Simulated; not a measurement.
## TaN (P-6m2): mode 6 A2'' against volume, fitted and tested on a withheld row

System: TaN (P-6m2), 1 N and 1 Ta in the cell. From the study “Phonons of TaN (P-6m2) against volume”.

Method: DFT PBEsol, scalar-relativistic, plane waves, PAW; PAW set soft_1. Settings shared by all rows: cutoff 420 eV. These are harmonic frequencies at zero temperature: anharmonic shifts, linewidths and thermal expansion are left out. Spin-orbit coupling is left out, which can matter for the heavy elements here. The PAW files were made for PBE; the program adapts parts of them to the functional of the run, but their partial waves stay those of PBE, an approximation that was not tested in this session. Only the zone centre was solved, so an instability at another wavevector cannot show here.

Each mode is tracked from rest by its pattern, and modes that stay within 0.3 cm⁻¹ of each other stand once; shape and atoms are relaxed in each cell where symmetry leaves them free; all runs use 18×18×16 k points and Methfessel-Paxton smearing of 0.2 eV.

Computed values, one withheld:

| volume (Å³/atom) | mode 6 A2'' (cm⁻¹) |
| --- | --- |
| 9.5636 | 687.8 |
| 9.7761 | 659.4 |
| 9.9887 | ? |
| 10.201 | 605.3 |
| 10.414 | 579.4 |
| 10.52 | 566.8 |
| 10.626 | 554.3 |
| 10.839 | 529.7 |
| 11.051 | 505.8 |
| 11.264 | 482.4 |

**Question.** What mode 6 A2'' should the row at volume = 9.9887 Å³/atom hold? Fit a suitable law to the other rows.

**Law.** A mode obeys ln ω = const − γ ln V where its Grüneisen parameter γ is constant; over this range γ drifts, so a cubic in u = ln(V/10.52) is fitted. In symbols, ln ω = c0 + c1 u + c2 u² + c3 u³, with mode 6 A2'' in cm⁻¹.

**Fit.** Least squares on 9 rows gives c0 = 6.3399, c1 = -2.1985, c2 = -2.0998 and c3 = -3.5611.

| volume (Å³/atom) | ln ω | computed | fit | computed − fit |
| --- | --- | --- | --- | --- |
| 9.5636 | 6.5335 | 687.8 | 687.77 | 0.03 |
| 9.7761 | 6.4913 | 659.4 | 659.34 | 0.06 |
| 10.201 | 6.4057 | 605.3 | 605.29 | 0.01 |
| 10.414 | 6.3620 | 579.4 | 579.38 | 0.02 |
| 10.52 | 6.3400 | 566.8 | 566.74 | 0.06 |
| 10.626 | 6.3177 | 554.3 | 554.27 | 0.03 |
| 10.839 | 6.2723 | 529.7 | 529.67 | 0.03 |
| 11.051 | 6.2261 | 505.8 | 505.79 | 0.01 |
| 11.264 | 6.1788 | 482.4 | 482.38 | 0.02 |

At u = 0 the slope gives γ = −c1 = 2.2, and γ changes by −2 c2 = 4.2 per unit of ln V.

**Prediction.** At volume = 9.9887 Å³/atom, the fit gives ln ω = 6.4487, so the law predicts 631.87 cm⁻¹. The computed value is 632.0 cm⁻¹, 0.13 above the prediction (under 0.1 % of it). The row lies between fitted rows, so this is an interpolation.

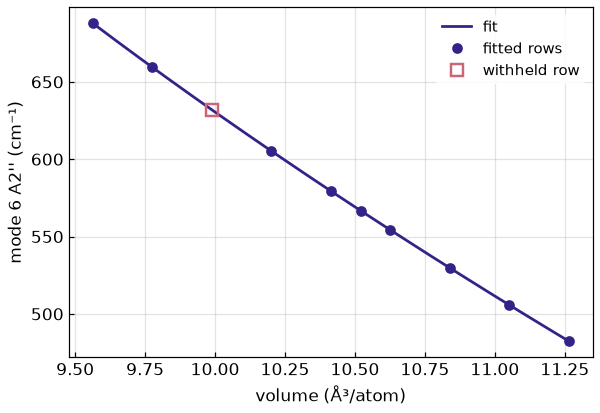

The rows, the fitted law and the withheld row.

Measured cost of this study's runs, whether or not they are used above (PBEsol, TaN, 2 atoms, cutoff 420 eV), all on 4 threads of Intel Xeon at 2.50GHz (Skylake/Cascade Lake), shared host:

| run | k-mesh | runs | wall time |
| --- | --- | --- | --- |
| cell relaxation | 18×18×14 | 1 | 36 s |
| cell relaxation | 18×18×16 | 10 | 30 to 55 s each |
| DFPT phonons | 18×18×16 | 10 | 72 to 89 s each |

[Hosts, paths, dates, database ids (printed as entryN), source tags and the programs' standing remarks are cut or masked in the printed files.]
